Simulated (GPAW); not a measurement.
**BaS (Fm-3m): G0W0 on several meshes in GPAW**

How does the mesh move the gap of BaS (Fm-3m)?

Program: GPAW 26.7.0. Level of theory: PBE and many-body steps on it, plane waves. Results are calculated unless marked as measured.

### 1. The starting structure

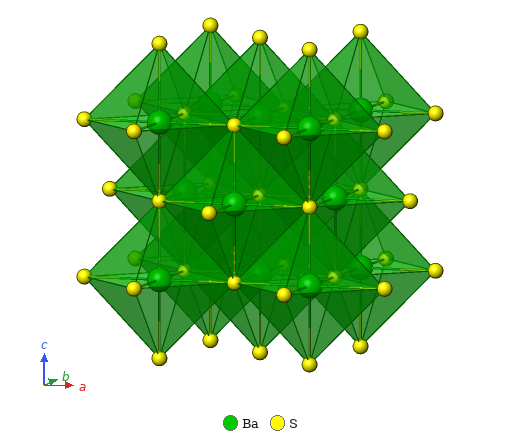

The cell as given, slightly off an axis (barium green, sulfur yellow). This picture shows the conventional cell, with its axes. Some periodic images of atoms are drawn too.

Coordinates:

```
Ba S
1.0
     0.00000    3.19375    3.19375
     3.19375    0.00000    3.19375
     3.19375    3.19375    0.00000
Ba S
1 1
Direct
  0.00000 0.00000 0.00000
  0.50000 0.50000 0.50000
```

The cell and positions come from the Crystallography Open Database and are kept as given unless a step says otherwise. Spin-orbit coupling is left out unless a step names it.

### 2. Empty states on the mesh, 4×4×4 mesh, 778 bands

This step: GPAW 26.7.0; DFT, PBE, plane waves, PAW.

The sums over transitions need many empty states on a uniform mesh; this step solves for them.

Contents of run.py:

```python
import json
import numpy as np
from gpaw.mpi import world
from gpaw import GPAW

calc = GPAW('gs.gpw').fixed_density(kpts={'size': (4, 4, 4), 'gamma': True},
    parallel={'domain': 1, 'band': 1},
    txt='nscf.txt')
calc.diagonalize_full_hamiltonian(nbands=778)
calc.write('full.gpw', mode='all')
res = {}
kpts = calc.get_ibz_k_points()
res['kpts'] = kpts
res['eigenvalues'] = [calc.get_eigenvalues(kpt=k) for k in range(len(kpts))]
res['n_electrons'] = calc.get_number_of_electrons()

if world.rank == 0:
    with open('result.json', 'w') as f:
        json.dump(res, f, default=lambda x: x.tolist())
```

The run is started by

```
$ mpirun -n 4 gpaw python run.py
```

Numbers of over 12 decimals in the logs are rounded to 6 here.

What it wrote:

```text
Diagonalizing LCAO Hamiltonian
Converting LCAO to pw mode
convergence criteria:
- Maximum integral of absolute [eigenst]ate change: 4e-08 eV^2 / valence electron
maximum number of iterations: 100

SCF iterations
|iter     |     time |      energy | eigst |  dens |
|iter:   1|  |             | +1.71 |       |
|iter:   2|  |             | +0.53 |       |
|iter:   3|  |             | -0.19 |       |
[...]
|iter:  11|  |             | -6.39 |       |
|iter:  12|  |             | -7.06 |       |
|iter:  13|  |             | -7.67c|       |
SCF steps: 13
  __  _  _
 | _ |_)|_||  |
 |__||  | ||/\| - 26.7.0

Input parameters:
  mode=PW(ecut=450.000000),
  convergence={'density': 1e-06, 'bands': -3},
  gpts=array([24, 24, 24]),
  kpts=MonkhorstPack(size=(4, 4, 4), gamma=True),
  maxiter=100,
  nbands=15,
  occupations=Occupations(name='fermi-dirac', width=0.001, fixmagmom=False),
  parallel={'domain': 1, 'band': 1},
  xc=XC(name='PBE')
Matrix size: 1411x1411
# Writing to full.gpw (mode='all')
  [... matrices ...]

timing:  # [seconds]
  Total: 9.264  # ━━━━━━━━━━━━━━━━━━━━━━━━━━━━━━━━━━━━━━━━━━━━━━━━━━━━━━━━━━━
```

Wall time 14 s (4 MPI ranks of Arm Neoverse V1, shared host); peak memory 1.4 GiB; 54 s of CPU time.

Numbers from this step:

```
gap                                                           : 2.132 eV
k of the valence top                                          : 0, 0, 0
k of the conduction bottom                                    : 0.5, 0.5, 0
least direct gap                                              : 2.262 eV
k points computed                                             : 8
lowest point of the top converged band, above the valence top : 288.6288 eV
```

On this mesh the gap is 2.132 eV.

### 3. 4×4×4

Now the one-shot GW correction: screening in the RPA, then the self-energy of the levels asked for.

This step: G0W0 on PBE, plane waves, PAW.

Contents of run.py:

```python
import json
import numpy as np
from gpaw.mpi import world
from gpaw.response.g0w0 import G0W0

gw = G0W0('full.gpw',
    filename='gw',
    kpts=[0, 5],
    bands=(6, 10),
    ecut=90,
    nbands=126,
    integrate_gamma='WS',
    ppa=True)
gw.calculate()
res = {mode: {k: v for k, v in r.items() if k != 'sigma_eskwn'}
       for mode, r in gw.all_results.items()}

if world.rank == 0:
    with open('result.json', 'w') as f:
        json.dump(res, f, default=lambda x: x.tolist())
```

The run is started by

```
$ mpirun -n 4 gpaw python run.py
```

What it wrote:

```text
Using integrator: PointIntegrator
FrequencyGridDescriptor(from 0.000+0.000j to 0.000+27.211j eV, 2 points)
Nonperiodic BCs:  [False False False]
Using integrator: PointIntegrator
FrequencyGridDescriptor(from 0.000+0.000j to 0.000+27.211j eV, 2 points)
Nonperiodic BCs:  [False False False]
  ___  _ _ _
 |   || | | |
 | | || | | |
 |__ ||_____|
 |___|

BZ k-points: Symmetries present (total): 48

  [... matrices ...]
64 k-points: 4 x 4 x 4 Monkhorst-Pack grid + [1/8,1/8,1/8]
8 k-points in the irreducible part of the Brillouin zone
       k-points in crystal coordinates                weights
   0:     0.00000000    0.00000000    0.00000000          1/64
   1:     0.25000000    0.25000000    0.00000000          6/64
   2:     0.25000000    0.25000000    0.25000000          8/64
   3:     0.50000000    0.25000000   -0.25000000          6/64
   4:     0.50000000    0.25000000    0.25000000         12/64
   5:     0.50000000    0.50000000    0.00000000          3/64
   6:     0.50000000    0.50000000    0.25000000         24/64
   7:     0.50000000    0.50000000    0.50000000          4/64

Distributing spins, k-points and bands (1 x 2 x 4) over 4 processes
Number of blocks: 1

Quasi particle states:
k-points (IBZ indices): [0, 5]
Band range: (6, 10)
  [... matrices ...]
Computational parameters:
Plane wave cut-off: 90 eV
Number of bands: 126
Coulomb cutoff: None
Broadening: 0.1 eV

fxc modes: GW
Kernel: RPA
Using Godby-Needs plasmon-pole approximation:
  Fitting energy: i*E0, E0 = 1.000 Hartree
Summing all q:

Calculating screened Coulomb potential
No Coulomb truncation
FrequencyGridDescriptor(from 0.000+0.000j to 0.000+27.211j eV, 2 points)
Removing empty qpoint cache files...

Calculating chi0 body with:
    Ground state adapter containing:
    Number of spins: 1
    Number of kpoints: 64
    Number of irreducible kpoints: 8
    Number of completely occupied states: 8
    Number of partially occupied states: 8
    Occupied states memory: 1.6875 M / cpu

    Linear response parametrization:
    q_c: [0.0, 0.0, 0.0]
    Number of frequency points: 2
    Planewave cutoff: 90.0
    Number of bands: 126
    Number of planewaves: 137
    Broadening (eta): 1e-06
    comm.size: 4
    kncomm.size: 4
    blockcomm.size: 1

    Memory estimate of potentially large arrays:
        chi0_wGG: 0.572784 M / cpu
Integrating chi0 body.

Symmetries of q_c:
    Direct symmetries (Uq -> q): 48
    Indirect symmetries (TUq -> q): 0
In total 48 allowed symmetries.

  [... matrices ...]
8 groups of equivalent kpoints. 87.5% reduction.

Integral kind: response function
Integrating chi0 head and wings.

Symmetries of q_c:
    Direct symmetries (Uq -> q): 48
    Indirect symmetries (TUq -> q): 0
In total 48 allowed symmetries.

  [... matrices ...]
8 groups of equivalent kpoints. 87.5% reduction.

Integral kind: response function wings

Calculating chi0 body with:
    Ground state adapter containing:
    Number of spins: 1
    Number of kpoints: 64
    Number of irreducible kpoints: 8
    Number of completely occupied states: 8
    Number of partially occupied states: 8
    Occupied states memory: 1.6875 M / cpu

    Linear response parametrization:
    q_c: [0.25, 0.25, 0.0]
[... the further q-points ...]

Results:
f:      Occupation numbers
eps:     KS-eigenvalues [eV]
vxc:     KS vxc [eV]
exx:     Exact exchange [eV]
sigma:   Self-energies [eV]
dsigma:  Self-energy derivatives
Z:       Renormalization factors
qp:      QP-energies [eV]

k-point 0 (0): (0.000, 0.000, 0.000)                GW
band       f     eps     vxc     exx   sigma  dsigma       Z      qp
                                                                   GW
   6   1.000   4.862 -14.538 -17.551   1.929  -0.273   0.786   4.011
   7   1.000   4.862 -14.538 -17.551   1.929  -0.273   0.786   4.011
   8   0.000   8.483  -9.616  -5.634  -3.645  -0.204   0.831   8.763
   9   0.000   8.753  -9.953  -5.440  -3.787  -0.204   0.830   9.355

k-point 1 (5): (0.500, 0.500, 0.000)                GW
band       f     eps     vxc     exx   sigma  dsigma       Z      qp
                                                                   GW
   6   1.000   4.732 -14.595 -17.680   1.976  -0.271   0.787   3.859
   7   1.000   4.732 -14.595 -17.680   1.976  -0.271   0.787   3.859
   8   0.000   6.994  -8.659  -4.825  -3.442  -0.200   0.833   7.320
   9   0.000  10.812 -12.593  -7.512  -3.882  -0.211   0.826  11.801
```

The job ended after 32 s (4 MPI ranks; peak memory 1.4 GiB; 2.1 min of CPU time).

Numbers from this step:

* G0W0 gap on the points computed: 3.309 eV
* least direct G0W0 gap on the computed points: 3.462 eV
* Z at the valence top: 0.7856
* Z at the conduction bottom: 0.8332
* starting gap on the mesh: 2.132 eV
* k of the valence top: 0, 0, 0
* k of the conduction bottom: 0.5, 0.5, 0

The gap on the mesh goes from 2.13 eV to 3.31 eV, a correction of +1.18 eV.

### 4. Empty states on the mesh, 6×6×6 mesh, 136 bands

This step: DFT, PBE, plane waves, PAW.

Contents of run.py:

```python
import json
import numpy as np
from gpaw.mpi import world
from gpaw import GPAW

calc = GPAW('gs.gpw').fixed_density(kpts={'size': (6, 6, 6), 'gamma': True},
    parallel={'domain': 1, 'band': 1},
    txt='nscf.txt')
calc.diagonalize_full_hamiltonian(nbands=136)
calc.write('full.gpw', mode='all')
res = {}
kpts = calc.get_ibz_k_points()
res['kpts'] = kpts
res['eigenvalues'] = [calc.get_eigenvalues(kpt=k) for k in range(len(kpts))]
res['n_electrons'] = calc.get_number_of_electrons()

if world.rank == 0:
    with open('result.json', 'w') as f:
        json.dump(res, f, default=lambda x: x.tolist())
```

The run is started by

```
$ mpirun -n 4 gpaw python run.py
```

What it wrote:

```text
Diagonalizing LCAO Hamiltonian
Converting LCAO to pw mode
convergence criteria:
- Maximum integral of absolute [eigenst]ate change: 4e-08 eV^2 / valence electron
maximum number of iterations: 100

SCF iterations
|iter     |     time |      energy | eigst |  dens |
|iter:   1|  |             | +1.71 |       |
|iter:   2|  |             | +0.57 |       |
|iter:   3|  |             | +0.10 |       |
[...]
|iter:  10|  |             | -6.07 |       |
|iter:  11|  |             | -6.89 |       |
|iter:  12|  |             | -7.57c|       |
SCF steps: 12
  __  _  _
 | _ |_)|_||  |
 |__||  | ||/\| - 26.7.0

Input parameters:
  mode=PW(ecut=450.000000),
  convergence={'density': 1e-06, 'bands': -3},
  gpts=array([24, 24, 24]),
  kpts=MonkhorstPack(size=(6, 6, 6), gamma=True),
  maxiter=100,
  nbands=15,
  occupations=Occupations(name='fermi-dirac', width=0.001, fixmagmom=False),
  parallel={'domain': 1, 'band': 1},
  xc=XC(name='PBE')
Matrix size: 1411x1411
# Writing to full.gpw (mode='all')
  [... matrices ...]

timing:  # [seconds]
  Total: 12.797  # ━━━━━━━━━━━━━━━━━━━━━━━━━━━━━━━━━━━━━━━━━━━━━━━━━━━━━━━━━━
```

Run time: 18 s. Hardware: 4 MPI ranks; peak memory 1.4 GiB; 71 s of CPU time.

Numbers from this step:

- gap: 2.132 eV
- k of the valence top: 0, 0, 0
- k of the conduction bottom: 0.5, 0.5, 0
- least direct gap: 2.262 eV
- k points computed: 16
- lowest point of the top converged band, above the valence top: 80.9392 eV

On this mesh the gap is 2.132 eV.

### 5. 6×6×6

This step: G0W0 on PBE, plane waves, PAW.

Contents of run.py:

```python
import json
import numpy as np
from gpaw.mpi import world
from gpaw.response.g0w0 import G0W0

gw = G0W0('full.gpw',
    filename='gw',
    kpts=[0, 12],
    bands=(6, 10),
    ecut=90,
    nbands=126,
    integrate_gamma='WS',
    ppa=True)
gw.calculate()
res = {mode: {k: v for k, v in r.items() if k != 'sigma_eskwn'}
       for mode, r in gw.all_results.items()}

if world.rank == 0:
    with open('result.json', 'w') as f:
        json.dump(res, f, default=lambda x: x.tolist())
```

The run is started by

```
$ mpirun -n 4 gpaw python run.py
```

What it wrote:

```text
Using integrator: PointIntegrator
FrequencyGridDescriptor(from 0.000+0.000j to 0.000+27.211j eV, 2 points)
Nonperiodic BCs:  [False False False]
Using integrator: PointIntegrator
FrequencyGridDescriptor(from 0.000+0.000j to 0.000+27.211j eV, 2 points)
Nonperiodic BCs:  [False False False]
  ___  _ _ _
 |   || | | |
 | | || | | |
 |__ ||_____|
 |___|

BZ k-points: Symmetries present (total): 48

  [... matrices ...]
216 k-points: 6 x 6 x 6 Monkhorst-Pack grid + [1/12,1/12,1/12]
16 k-points in the irreducible part of the Brillouin zone
       k-points in crystal coordinates                weights
   0:     0.00000000    0.00000000    0.00000000          1/216
   1:     0.16666667    0.16666667    0.00000000          6/216
   2:     0.16666667    0.16666667    0.16666667          8/216
[...]
9:     0.50000000    0.33333333   -0.16666667         12/216
          ...
  15:     0.50000000    0.50000000    0.50000000          4/216

Distributing spins, k-points and bands (1 x 2 x 4) over 4 processes
Number of blocks: 1

Quasi particle states:
k-points (IBZ indices): [0, 12]
Band range: (6, 10)
  [... matrices ...]
Computational parameters:
Plane wave cut-off: 90 eV
Number of bands: 126
Coulomb cutoff: None
Broadening: 0.1 eV

fxc modes: GW
Kernel: RPA
Using Godby-Needs plasmon-pole approximation:
  Fitting energy: i*E0, E0 = 1.000 Hartree
Summing all q:

Calculating screened Coulomb potential
No Coulomb truncation
FrequencyGridDescriptor(from 0.000+0.000j to 0.000+27.211j eV, 2 points)
Removing empty qpoint cache files...

Calculating chi0 body with:
    Ground state adapter containing:
    Number of spins: 1
    Number of kpoints: 216
    Number of irreducible kpoints: 16
    Number of completely occupied states: 8
[...]
Number of frequency points: 2
    Planewave cutoff: 90.0
    Number of bands: 126
    Number of planewaves: 137
    Broadening (eta): 1e-06
    comm.size: 4
    kncomm.size: 4
    blockcomm.size: 1

    Memory estimate of potentially large arrays:
        chi0_wGG: 0.572784 M / cpu
Integrating chi0 body.

Symmetries of q_c:
    Direct symmetries (Uq -> q): 48
    Indirect symmetries (TUq -> q): 0
In total 48 allowed symmetries.

  [... matrices ...]
16 groups of equivalent kpoints. 92.592593% reduction.

Integral kind: response function
Integrating chi0 head and wings.

Symmetries of q_c:
    Direct symmetries (Uq -> q): 48
    Indirect symmetries (TUq -> q): 0
In total 48 allowed symmetries.

  [... matrices ...]
16 groups of equivalent kpoints. 92.592593% reduction.

Integral kind: response function wings

Calculating chi0 body with:
    Ground state adapter containing:
    Number of spins: 1
    Number of kpoints: 216
    Number of irreducible kpoints: 16
    Number of completely occupied states: 8
    Number of partially occupied states: 8
[... the further q-points ...]

Results:
f:      Occupation numbers
eps:     KS-eigenvalues [eV]
vxc:     KS vxc [eV]
exx:     Exact exchange [eV]
sigma:   Self-energies [eV]
dsigma:  Self-energy derivatives
Z:       Renormalization factors
qp:      QP-energies [eV]

k-point 0 (0): (0.000, 0.000, 0.000)                GW
band       f     eps     vxc     exx   sigma  dsigma       Z      qp
                                                                   GW
   6   1.000   4.862 -14.538 -17.519   1.899  -0.275   0.785   4.013
   7   1.000   4.862 -14.538 -17.519   1.899  -0.275   0.785   4.013
   8   0.000   8.483  -9.616  -5.666  -3.614  -0.202   0.832   8.763
[...]
k-point 1 (12): (0.500, 0.500, 0.000)                GW
band       f     eps     vxc     exx   sigma  dsigma       Z      qp
                                                                   GW
[...]
8   0.000   6.994  -8.659  -4.854  -3.411  -0.199   0.834   7.322
   9   0.000  10.812 -12.593  -7.515  -3.872  -0.210   0.826  11.808
```

Elapsed: 2.4 min, on 4 MPI ranks; peak memory 1.5 GiB; 9.5 min of CPU time.

This step gave:

```yaml
g0w0_gap_on_the_points_computed: 3.309 eV
least_direct_g0w0_gap_on_the_computed_points: 3.462 eV
z_at_the_valence_top: 0.7845
z_at_the_conduction_bottom: 0.8339
starting_gap_on_the_mesh: 2.132 eV
k_of_the_valence_top: 0, 0, 0
k_of_the_conduction_bottom: 0.5, 0.5, 0
```

Against G0W0 in GPAW (4×4×4 mesh, 126 bands, screening to 90 eV, Godby-Needs plasmon pole), the gap moves by −0.0004 eV.

### 6. The runs together

Times are wall times on 4 MPI ranks of Arm Neoverse V1, shared host, good to a factor of about two.

| run | mesh | bands | screening cutoff (eV) | DFT gap (eV) | gap on the mesh (eV) | direct (eV) | time |
| --- | --- | --- | --- | --- | --- | --- | --- |
| 4×4×4 | 4×4×4 | 126 | 90 | 2.132 | 3.309 | 3.462 | 32 s |
| 6×6×6 | 6×6×6 | 126 | 90 | 2.132 | 3.309 | 3.462 | 2.4 min |

### 7. Results

| Item | Value |
| --- | --- |
| 4×4×4 | 3.309 eV |
| 6×6×6 | 3.309 eV |
| known limits | not at the basis limit; no spin-orbit coupling |

6×6×6: no change against 4×4×4. Bands and cutoff are finite, so the gap is not at the basis limit. The miss can reach some tenths of an eV and take either sign; the mesh is an error of its own. These stock PAW sets were not made for GW. In the G0W0 runs levels were corrected at 2 k points alone, so a gap called «on the mesh» is the least over those, and an edge elsewhere would be missed. The many-body steps are scalar-relativistic: spin-orbit coupling is not in them.

[Paths, hosts, dates, memory and timing lines, banners, echoed tables and standing remarks are left out of the program output.]

[Logs are printed without paths, hosts, clocks, repeated set-up lines and the standing remarks that a program may print on its own settings, such as how far it seeks lower states.]

[Runs of the session that timed out or met a known fault of the program may be left out.]

[Hosts, paths, dates, database ids (printed as entryN), source tags and the programs' standing remarks are cut or masked in the printed files.]
